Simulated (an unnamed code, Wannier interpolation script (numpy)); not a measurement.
# ZrN: Hall response under strain

Aim: follow the Hall conductivities of ZrN as the cell is strained.

Method: PBE, plane waves, spinors with spin–orbit coupling; Wannier interpolation on the unnamed code's states.

The database entry behind the starting cell differs from later determinations by our own check (an axis about 0.5 % long against later determinations), so it need not match the best structure at ambient conditions.

## (1) Set-up

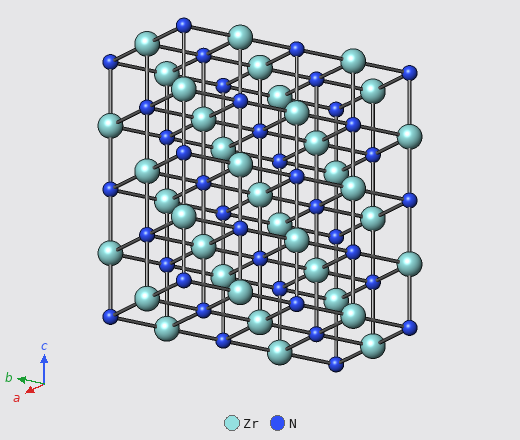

Start, viewed from a free direction; zirconium light teal, nitrogen blue. 1×2×2 cells are drawn. This picture shows the conventional cell, with its axes. Some periodic images of atoms are drawn too.

The cell is taken from the Crystallography Open Database. 

## (2) SCF on spinors, the unnamed code

Without spin–orbit coupling the spin Hall conductivity of a non-magnetic crystal vanishes, so the run uses two-component states. It also sets the energy scale for the windows of the Wannier step. A path through the zone is solved too, as a test for the model.

input.yaml reads:

```yaml
crystal:
  lattice:
    - [0.0, 2.3, 2.3]
    - [2.3, 0.0, 2.3]
    - [2.3, 2.3, 0.0]
  atoms:
    - { symbol: Zr, position: [0.5, 0.5, 0.5] }
    - { symbol: "N", position: [0.0, 0.0, 0.0] }
kpoints:
  mp_grid: { grid: [8, 8, 8] }
  band_path:
    path:
      - [0.0, 0.0, 0.0]
      - [0.5, 0.0, 0.5]
      - [0.625, 0.25, 0.625]
      - [0.375, 0.375, 0.75]
      - [0.0, 0.0, 0.0]
      - [0.5, 0.5, 0.5]
    npoints: 15
scf:
  occupations: { method: fermi_dirac, width: 0.05 }
  n_extra_bands: 13
  max_iter: 120
hamiltonian:
  xc: pbe
magnetization:
  noncollinear: true
  spin_orbit: true
output:
  write_bands: true
  eigenvalues: true
checkpoint:
  write: ck
```

The run is started by

```bash
$ dft run input.yaml --threads 4 --pin off --max-ram 9216MiB --backend cpu --events-out ev --progress --plain --runs-dir out
```

Numbers of over 12 decimals in the logs are rounded to 6 here.

What it wrote:

```text
scf.n_extra_bands = 13 over 17 filled bands (N_el = 17.0): the run solves 30 bands
Engine: dft, x86_64-unknown-linux-gnu
Pseudopotentials: kind: paw_fr
Pseudopotential: Zr, paw_fr, valence charge 12, recommended cutoff 420 eV (normal), Zr.paw#standard-fr
Pseudopotential: N, paw_fr, valence charge 5, recommended cutoff 420 eV (normal), N.paw#standard-fr
Functional definition: PBE
[...]
k-point 0: bands = [... 13 lower, 14.8832, 14.8832, 14.8832, 17.0758, 17.0758, 17.0758, 17.0758, 17.1510, ... 9 higher]
  k-point 1: bands = [... 13 lower, 14.0906, 14.1103, 14.1103, 17.4426, 17.4426, 17.5166, 17.5166, 17.5613, ... 9 higher]
  k-point 2: bands = [... 13 lower, 12.9432, 12.9453, 12.9453, 18.1167, 18.1167, 18.5516, 18.5516, 18.5775, ... 9 higher]
  k-point 28: bands = [... 13 lower, 12.6924, 12.8447, 12.8447, 18.4889, 18.4889, 18.5268, 18.5268, 21.9153, ... 9 higher]
[key lines of the parts left out:]
SCF converged after 7 iterations
Magnetization: |M| = 0.0000 μB,  M = (+0.0000, +0.0000, +0.0000) μB
Free energy (F): -4572.150010 eV
Fermi energy:    17.498146 eV
```

The job ended after 3.9 s (4 threads of Intel Xeon Platinum 8488C (Sapphire Rapids), shared host; peak memory 0.47 GiB; 9.9 s of CPU time).

Numbers from this step:

* Fermi energy: 17.50 eV

The run, held to time reversal, converged; its Fermi energy lies at 17.50 eV on this program's zero.

## (3) Wannier functions

Hall sums need up to millions of k-points, far too many to solve directly. Wannier functions carry the Hamiltonian from a coarse mesh to any point. States in the frozen window are kept exactly on the mesh, and the wide outer window gives the s and p orbitals states to project on.

Trial orbitals: Zr 5s, Zr 4d, N 2s and N 2p (20 spinor functions). The windows are counted from the Fermi energy of the run before: outer to 16.3 eV above it, frozen to 2.4 eV.

input.yaml, the sections that differ from step 2:

```yaml
kpoints:
  mp_grid: { grid: [8, 8, 8] }
checkpoint:
  read: ck
output:
  wannier:
    kmesh: [5, 5, 5]
    projections:
      - { species: Zr, l: s, shell: 5 }
      - { species: Zr, l: d, shell: 4 }
      - { species: "N", l: s, shell: 2 }
      - { species: "N", l: p, shell: 2 }
    seedname: w
    disentanglement:
      window: [1.12, 33.82]
      frozen_window: [1.12, 19.93]
      conv_tol: 1.0e-07
      mix: 0.5
    minimise: true
    conv_tol: 1.0e-05
    max_iter: 1500
    write_tb: true
# crystal, scf, hamiltonian, magnetization: as in step 2
```

What it wrote:

```text
[...]
Crystal: 2 atoms, lattice volume = 24.334 Å³
Basis set: ecut = 420 eV, 531 PW (Γ)
Bands: 30, of which v1, the nominal top of the filled ones, is band 17 counted from 1 (16 counted from 0)
Symmetry: 48 space group operations + 48 with time reversal
[...]
k-points: 29 of 512
Projection manifold: j_resolved (fully-relativistic pseudo-atomic orbitals)
[...]
WARN: <dir> 496 periodic images of 496 elements of H(R) lie 4.88e-4 to 1.95e-3 Å beyond their element's nearest image, near the 9.77e-4 Å window within which an element is shared among its images; whether they share it moves the interpolated H(k) by 9.4e-2 eV (Frobenius norm, root mean square over the Brillouin zone); at the model's own mesh points H(k) does not change
[key lines of the parts left out:]
SCF converged after 2 iterations
Magnetization: |M| = 0.0000 μB,  M = (+0.0000, +0.0000, +0.0000) μB
Free energy (F): -4572.150010 eV
Fermi energy:    17.498150 eV
```

Run time: 5.5 s. Hardware: 4 threads; peak memory 0.51 GiB.

Read from the output:

* gauge-invariant spread: 23.02 Å²
* total spread: 25.54 Å²
* line searches of the spread: 83
* subspace iterations: 29
* mean miss of frozen states between mesh points: 0.008952 eV

## (4) Berry-phase sums

Now the model is summed over the zone. Several meshes show the convergence; the finer ones use the symmetry of the state to skip equivalent points.

A script picks the subspace from the projections, lowers the spread by a short descent, and takes spin and orbital operators from the orthonormalised projections. Pairs of states closer than 0.02 eV are damped in the spin and orbital sums (the key broadening serves the optics alone). Meshes are rounded to multiples of the Wannier mesh, and the results are averaged over the point group, which imposes its zeros and equalities. The tops of the windows are set anew from the energies on the Wannier mesh. 

berry.in reads:

```
seed = w
model = projections
fermi_energy = 17.49815
temperature = 300
threads = 4
electrons = 9
meshes = 35 35 35  80 80 80  120 120 120
reduce_mesh = true
outer_window = 1.12 30.77
frozen_window = 1.12 20.18
subspace_iterations = 15
spread_steps = 150
start = atomic
broadening = 0.1
bands_file = bands.tsv
path = 0 0 0  0.5 0 0.5  0.625 0.25 0.625  0.375 0.375 0.75  0 0 0  0.5 0.5 0.5
check_window = 1.5
```

The run is started by

```bash
$ python berry.py berry.in
```

What it wrote:

```text
Wannier interpolation of Berry-phase quantities

 bands 34, functions 20, k-points 125 (5 5 5), neighbours 8
 states in the outer window: 22 to 24; frozen: 10 to 18
 subspace: Omega_I = 23.3981 A^2 after 15 iterations; least singular value of the projections 2.29e-01; spread descent 25 steps; share on the trial orbitals 0.9959
 total spread 27.0670 A^2
   n      centre (A)                     spread (A^2)
   1    2.3000    2.3000    2.3000     2.9883
   2    2.3000    2.3000    2.3000     2.9883
   3    2.3000    2.3000    2.3000     1.1359
   4    2.3000    2.3000    2.3000     1.1359
   5    2.3000    2.3000    2.3000     1.6586
   6    2.3000    2.3000    2.3000     1.6586
[...]
sums are averaged over 96 operations of the point group (48 with time reversal)
 Fermi level of the model for 9 electrons at 300 K: 17.4980 eV (-0 meV from the typed one)

 bands on the path within 1.5 eV of the Fermi level: miss against the run's own, r.m.s. 33.4 meV, largest 107 meV (372 levels)
 model ready after 5 s

 anomalous Hall conductivity at the Fermi level (S/cm)
   mesh            T = 0: yz          zx          xy    |  T: yz          zx          xy       seconds   points summed
   35   35   35          0.0         0.0         0.0  |         0.0         0.0         0.0       8.6     42875
   80   80   80          0.0         0.0         0.0  |         0.0         0.0         0.0       5.1     18125
  120  120  120          0.0         0.0         0.0  |         0.0         0.0         0.0      10.7     51625
 mesh 35 35 35: spin Hall z:xy x:yz y:zx     -70.3     -70.3     -70.3; orbital     601.2     601.2     601.2; Nernst   0.000   0.000   0.000
 mesh 80 80 80: spin Hall z:xy x:yz y:zx    -100.5    -100.5    -100.5; orbital     640.0     640.0     640.0; Nernst   0.000   0.000   0.000
 mesh 120 120 120: spin Hall z:xy x:yz y:zx     -84.7     -84.7     -84.7; orbital     616.2     616.2     616.2; Nernst   0.000   0.000   0.000
 largest part removed by the averaging on the shifted mesh 35 35 35 (noise of model and mesh): ahc 0, shc 18, ohc 183

 at the Fermi level, T = 300 K: states below 9.000, density of states 0.667 /eV a cell
[...]
plasma energies xx yy zz (eV):    8.716    8.716    8.716
[...]
spin Hall conductivity ((hbar/e) S/cm); rows current, columns field
   x         0.0        0.0        0.0
             0.0        0.0      -84.7
             0.0       84.7        0.0
   y         0.0        0.0       84.7
             0.0        0.0        0.0
           -84.7        0.0        0.0
   z         0.0      -84.7        0.0
            84.7        0.0        0.0
             0.0        0.0        0.0
 orbital (atom-centred) Hall conductivity ((hbar/e) S/cm); rows current, columns field
   x         0.0        0.0        0.0
             0.0        0.0      616.2
             0.0     -616.2        0.0
   y         0.0        0.0     -616.2
             0.0        0.0        0.0
           616.2        0.0        0.0
   z         0.0      616.2        0.0
          -616.2        0.0        0.0
             0.0        0.0        0.0
[...]
done after 29 s
```

Elapsed: 30 s, on 4 threads; peak memory 0.23 GiB; 1.8 min of CPU time.

The model follows the run's bands within 1.5 eV of the Fermi energy to 33 meV r.m.s. and 107 meV at worst, inside the 50 and 400 meV that were set as limits.

On the meshes from coarse to fine the spin Hall component z:xy at 300 K reads -70, -100 and -85 (hbar/e) S/cm. The last step changes it by about 19 %, so the sum is not converged.

T = 300 K, mesh [120, 120, 120]. The spin Hall conductivity, z:xy = x:yz = y:zx by shift of the Fermi energy, zero at the neutral filling:

| shift of the Fermi energy (eV) | spin Hall conductivity, z:xy = x:yz = y:zx ((hbar/e) S/cm) |
| --- | --- |
| -1.4 | -12.5 |
| -1.2 | -12 |
| -1.0 | -11.8 |
| -0.8 | -12 |
| -0.6 | -12.5 |
| -0.4 | -1 |
| -0.2 | -12.3 |
| 0.0 | -84.7 |
| 0.2 | -106 |
| 0.4 | -101 |
| 0.6 | -93.9 |
| 0.8 | -77 |
| 1.0 | -55.3 |
| 1.2 | -82.3 |
| 1.4 | -87.4 |

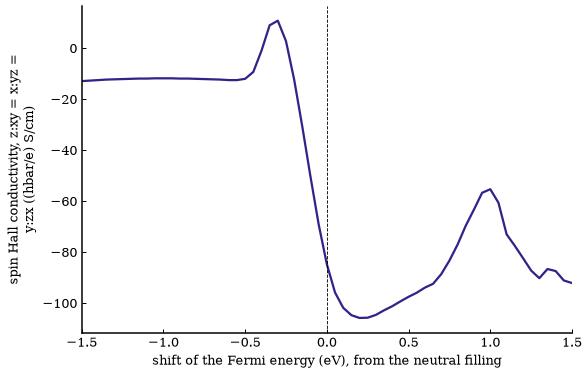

Spin Hall conductivity, z:xy = x:yz = y:zx, plotted against shift of the Fermi energy.

## (5) The state with spin–orbit coupling, the unnamed code

The cell is changed (volume strain +0.060, counted from the unstrained cell), and the chain is run anew.

The cell differs from the one that the last finished run ended in (a 3.253 → 3.316 Å, b 3.253 → 3.316 Å, c 3.253 → 3.316 Å).

input.yaml, the sections that differ from step 3:

```yaml
crystal:
  lattice:
    - [0.0, 2.34510949, 2.34510949]
    - [2.34510949, 0.0, 2.34510949]
    - [2.34510949, 2.34510949, 0.0]
  atoms:
    - { symbol: Zr, position: [0.5, 0.5, 0.5] }
    - { symbol: "N", position: [0.0, 0.0, 0.0] }
kpoints:
  mp_grid: { grid: [8, 8, 8] }
  band_path:
    path:
      - [0.0, 0.0, 0.0]
      - [0.5, 0.0, 0.5]
      - [0.625, 0.25, 0.625]
      - [0.375, 0.375, 0.75]
      - [0.0, 0.0, 0.0]
      - [0.5, 0.5, 0.5]
    npoints: 15
output:
  write_bands: true
  eigenvalues: true
checkpoint:
  write: ck
# scf, hamiltonian, magnetization: as in step 3
```

The run is started by

```bash
$ dft run input.yaml --threads 4 --pin off --max-ram 9216MiB --backend cpu --events-out ev --progress --plain --runs-dir out
```

What it wrote:

```text
[...]
Crystal: 2 atoms, lattice volume = 25.794 Å³
Basis set: ecut = 420 eV, 531 PW (Γ)
Bands: 30, of which v1, the nominal top of the filled ones, is band 17 counted from 1 (16 counted from 0)
Symmetry: 48 space group operations + 48 with time reversal
[...]
k-points: 29 of 512
Projection manifold: j_resolved (fully-relativistic pseudo-atomic orbitals)
[...]
k-point 0: bands = [... 13 lower, 13.9079, 13.9079, 13.9079, 16.0367, 16.0367, 16.0367, 16.0367, 16.1122, ... 9 higher]
  k-point 1: bands = [... 13 lower, 13.1699, 13.1880, 13.1880, 16.3735, 16.3735, 16.4473, 16.4473, 16.4925, ... 9 higher]
  k-point 2: bands = [... 13 lower, 12.0959, 12.0973, 12.0973, 16.9961, 16.9961, 17.4060, 17.4060, 17.4326, ... 9 higher]
  k-point 28: bands = [... 13 lower, 11.7252, 11.8605, 11.8605, 17.3563, 17.3563, 17.3954, 17.3954, 20.4224, ... 9 higher]
[key lines of the parts left out:]
SCF converged after 7 iterations
Magnetization: |M| = 0.0000 μB,  M = (+0.0000, +0.0000, +0.0000) μB
Free energy (F): -4572.083436 eV
Fermi energy:    16.431914 eV
```

Elapsed: 2.1 s, on 4 threads; peak memory 0.47 GiB; 7.3 s of CPU time.

Read from the output:

```yaml
fermi_energy: 16.43 eV
```

The run, held to time reversal, converged; its Fermi energy lies at 16.43 eV on this program's zero.

## (6) The Wannier set

The Wannier step is made anew for this run.

Trial orbitals: Zr 5s, Zr 4d, N 2s and N 2p (20 spinor functions). The windows are counted from the Fermi energy of the run before: outer to 15.5 eV above it, frozen to 1.9 eV.

input.yaml, the sections that differ from step 5:

```yaml
kpoints:
  mp_grid: { grid: [8, 8, 8] }
checkpoint:
  read: ck
output:
  wannier:
    kmesh: [5, 5, 5]
    projections:
      - { species: Zr, l: s, shell: 5 }
      - { species: Zr, l: d, shell: 4 }
      - { species: "N", l: s, shell: 2 }
      - { species: "N", l: p, shell: 2 }
    seedname: w
    disentanglement: { window: [0.32, 31.97], frozen_window: [0.32, 18.35] }
# crystal, scf, hamiltonian, magnetization: as in step 5
```

What it wrote:

```text
[...]
Crystal: 2 atoms, lattice volume = 25.794 Å³
Basis set: ecut = 420 eV, 531 PW (Γ)
Bands: 30, of which v1, the nominal top of the filled ones, is band 17 counted from 1 (16 counted from 0)
Symmetry: 48 space group operations + 48 with time reversal
[...]
k-points: 29 of 512
Projection manifold: j_resolved (fully-relativistic pseudo-atomic orbitals)
[...]
k-point 0: bands = [... 13 lower, 13.9079, 13.9079, 13.9079, 16.0367, 16.0367, 16.0367, 16.0367, 16.1122, ... 9 higher]
  k-point 1: bands = [... 13 lower, 13.1700, 13.1881, 13.1881, 16.3735, 16.3735, 16.4472, 16.4472, 16.4925, ... 9 higher]
  k-point 2: bands = [... 13 lower, 12.0959, 12.0974, 12.0974, 16.9961, 16.9961, 17.4060, 17.4060, 17.4326, ... 9 higher]
  k-point 28: bands = [... 13 lower, 11.7252, 11.8605, 11.8605, 17.3563, 17.3563, 17.3954, 17.3954, 20.4224, ... 9 higher]
[key lines of the parts left out:]
SCF converged after 2 iterations
Magnetization: |M| = 0.0000 μB,  M = (+0.0000, +0.0000, +0.0000) μB
Free energy (F): -4572.083436 eV
Fermi energy:    16.431907 eV
```

Wall time 2.4 s (4 threads); peak memory 0.52 GiB; 6.8 s of CPU time.

The run wrote the overlaps, projections and energies for the next step.

## (7) Berry-phase sums

The script again builds its own model from the overlaps and sums it.

berry.in reads:

```
seed = w
model = projections
fermi_energy = 16.43191
temperature = 300
threads = 4
electrons = 9
meshes = 35 35 35  75 75 75  115 115 115
reduce_mesh = true
outer_window = 0.32 29.24
frozen_window = 0.32 18.60
subspace_iterations = 15
spread_steps = 150
start = atomic
broadening = 0.1
bands_file = bands.tsv
path = 0 0 0  0.5 0 0.5  0.625 0.25 0.625  0.375 0.375 0.75  0 0 0  0.5 0.5 0.5
check_window = 1.5
```

The run is started by

```bash
$ python berry.py berry.in
```

What it wrote:

```text
Wannier interpolation of Berry-phase quantities

 bands 34, functions 20, k-points 125 (5 5 5), neighbours 8
 states in the outer window: 22 to 24; frozen: 10 to 18
 subspace: Omega_I = 23.6099 A^2 after 15 iterations; least singular value of the projections 2.47e-01; spread descent 16 steps; share on the trial orbitals 0.9963
 total spread 27.1800 A^2
   n      centre (A)                     spread (A^2)
   1    2.3451    2.3451    2.3451     2.9912
   2    2.3451    2.3451    2.3451     2.9912
   3    2.3451    2.3451    2.3451     1.1511
   4    2.3451    2.3451    2.3451     1.1511
   5    2.3451    2.3451    2.3451     1.6423
   6    2.3451    2.3451    2.3451     1.6423
[...]
sums are averaged over 96 operations of the point group (48 with time reversal)
 Fermi level of the model for 9 electrons at 300 K: 16.4363 eV (+4 meV from the typed one)

 bands on the path within 1.5 eV of the Fermi level: miss against the run's own, r.m.s. 29.8 meV, largest 114 meV (408 levels)
 model ready after 4 s

 anomalous Hall conductivity at the Fermi level (S/cm)
   mesh            T = 0: yz          zx          xy    |  T: yz          zx          xy       seconds   points summed
   35   35   35          0.0         0.0         0.0  |         0.0         0.0         0.0       8.8     42875
   75   75   75          0.0         0.0         0.0  |         0.0         0.0         0.0       3.6     15000
  115  115  115          0.0         0.0         0.0  |         0.0         0.0         0.0       9.3     45500
 mesh 35 35 35: spin Hall z:xy x:yz y:zx     -74.2     -74.2     -74.2; orbital     527.4     527.4     527.4; Nernst   0.000   0.000   0.000
 mesh 75 75 75: spin Hall z:xy x:yz y:zx    -108.1    -108.1    -108.1; orbital     568.7     568.7     568.7; Nernst   0.000   0.000   0.000
 mesh 115 115 115: spin Hall z:xy x:yz y:zx     -88.7     -88.7     -88.7; orbital     543.0     543.0     543.0; Nernst   0.000   0.000   0.000
 largest part removed by the averaging on the shifted mesh 35 35 35 (noise of model and mesh): ahc 0, shc 21, ohc 182

 at the Fermi level, T = 300 K: states below 9.000, density of states 0.717 /eV a cell
[...]
plasma energies xx yy zz (eV):    8.343    8.343    8.343
[...]
spin Hall conductivity ((hbar/e) S/cm); rows current, columns field
   x         0.0        0.0        0.0
             0.0        0.0      -88.7
             0.0       88.7        0.0
   y         0.0        0.0       88.7
             0.0        0.0        0.0
           -88.7        0.0        0.0
   z         0.0      -88.7        0.0
            88.7        0.0        0.0
             0.0        0.0        0.0
 orbital (atom-centred) Hall conductivity ((hbar/e) S/cm); rows current, columns field
   x         0.0        0.0        0.0
             0.0        0.0      543.0
             0.0     -543.0        0.0
   y         0.0        0.0     -543.0
             0.0        0.0        0.0
           543.0        0.0        0.0
   z         0.0      543.0        0.0
          -543.0        0.0        0.0
             0.0        0.0        0.0
[...]
done after 26 s
```

The job ended after 26 s (4 threads; peak memory 0.23 GiB).

The model follows the run's bands within 1.5 eV of the Fermi energy to 30 meV r.m.s. and 114 meV at worst, inside the 50 and 400 meV that were set as limits.

On the meshes from coarse to fine the spin Hall component z:xy at 300 K reads -74, -108 and -89 (hbar/e) S/cm. The last step changes it by about 22 %, so the sum is not converged.

## (8) SCF on spinors, the unnamed code

The cell is changed (axial strain -0.040, counted from the unstrained cell), and the chain is run anew.

The cell differs from the one that the last finished run ended in (a 3.316 → 3.223 Å, b 3.316 → 3.223 Å, α 60.0 → 59.0°, β 60.0 → 59.0°, γ 60.0 → 62.0°; other edges change by under 0.2 %).

input.yaml, the sections that differ from step 6:

```yaml
crystal:
  lattice:
    - [0.0, 2.34742767, 2.208]
    - [2.34742767, 0.0, 2.208]
    - [2.34742767, 2.34742767, 0.0]
  atoms:
    - { symbol: Zr, position: [0.5, 0.5, 0.5] }
    - { symbol: "N", position: [0.0, 0.0, 0.0] }
kpoints:
  mp_grid: { grid: [8, 8, 8] }
  band_path:
    path:
      - [0.0, 0.0, 0.0]
      - [0.0, 0.5, 0.5]
      - [0.25, 0.75, 0.5]
      - [0.0, 0.5, 0.0]
      - [0.0, 0.0, 0.0]
      - [0.5, 0.5, 0.0]
    npoints: 15
output:
  write_bands: true
  eigenvalues: true
checkpoint:
  write: ck
# scf, hamiltonian, magnetization: as in step 6
```

The run is started by

```bash
$ dft run input.yaml --threads 4 --pin off --max-ram 9216MiB --backend cpu --events-out ev --progress --plain --runs-dir out
```

What it wrote:

```text
[...]
Crystal: 2 atoms, lattice volume = 24.334 Å³
Basis set: ecut = 420 eV, 499 PW (Γ)
Bands: 30, of which v1, the nominal top of the filled ones, is band 17 counted from 1 (16 counted from 0)
Symmetry: 16 space group operations + 16 with time reversal
[...]
k-points: 59 of 512
Projection manifold: j_resolved (fully-relativistic pseudo-atomic orbitals)
[...]
k-point 0: bands = [... 13 lower, 14.7699, 15.0772, 15.0772, 16.9046, 16.9046, 16.9515, 16.9515, 17.5298, ... 9 higher]
  k-point 1: bands = [... 13 lower, 13.9882, 14.2329, 14.2329, 17.3692, 17.3692, 17.4356, 17.4356, 17.8040, ... 9 higher]
  k-point 2: bands = [... 13 lower, 12.8600, 12.9915, 12.9915, 18.1404, 18.1404, 18.5706, 18.5706, 18.6304, ... 9 higher]
  k-point 58: bands = [... 13 lower, 13.9675, 14.1312, 14.1312, 14.2320, 14.2320, 20.8667, 20.8667, 21.9126, ... 9 higher]
[key lines of the parts left out:]
SCF converged after 7 iterations
Magnetization: |M| = 0.0000 μB,  M = (+0.0000, +0.0000, +0.0000) μB
Free energy (F): -4572.077818 eV
Fermi energy:    17.506342 eV
```

Wall time 2.2 s (4 threads); peak memory 0.48 GiB.

This step gave:

```yaml
fermi_energy: 17.51 eV
```

The run, held to time reversal, converged; its Fermi energy lies at 17.51 eV on this program's zero.

(Continued in part 2 of 2.)

[Logs and program files are shortened in this print: banners, set-up blocks, solver, clock and traceback lines can be left out without a mark of their own.]

[Logs are printed without paths, hosts, clocks, repeated set-up lines and the standing remarks that a program may print on its own settings, such as how far it seeks lower states.]

[Hosts, paths, dates, database ids (printed as entryN), source tags and the programs' standing remarks are cut or masked in the printed files.]

[Where a cell is said to come from a database of computed structures, the database is the Materials Project.]

[Lattice constants of own cells that a recipe calls measured were typed without a cited source.]
